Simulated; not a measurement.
# A sum rule for NaTcO₄

NaTcO₄ in the tetragonal space group I4₁/a, with a = 5.295 Å and c = 11.747 Å. The response was computed with PBE, from independent transitions between the bands, on a mesh of 6 × 6 × 6 k-points, with Gaussian lines of 0.17 eV full width. The field points across the optic axis.

By the Kramers–Kronig relation, ε₂ at all energies fixes ε₁ at zero, which with the ions held still is ε∞.

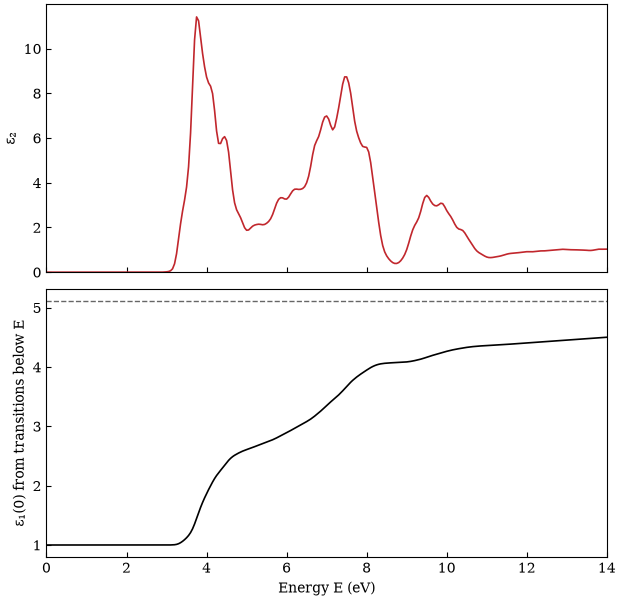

The lower curve adds up the transitions by ε₁(0) = 1 + (2/π) ∫ ε₂(E)/E dE, from zero to the energy on the axis. The dashed line marks where the run's own curve of ε₁ starts, 5.11. Half of what exceeds 1 is reached at 6.4 eV; transitions above 8 eV add 1.16. The integral ends at 4.50; the missing 0.61 belongs to transitions beyond the plot. Weighted with E instead of 1/E, the same integral counts electrons: up to 14 eV it comes to 8.7 electrons for each NaTcO₄.

Local fields, left out here, as a rule lower ε∞. The attraction between electron and hole is left out; it would move strength to lower energies. Since PBE tends to underestimate gaps, a measured ε∞ is probably lower.

Cost of the run (SCF and optical response, PBE, NaTcO4, 12 atoms, k-mesh 6×6×6, cutoff 500 eV, dense mesh 6×6×6): 87 s of wall time on 4 threads of AMD EPYC 7R13 (Zen 3), shared host.
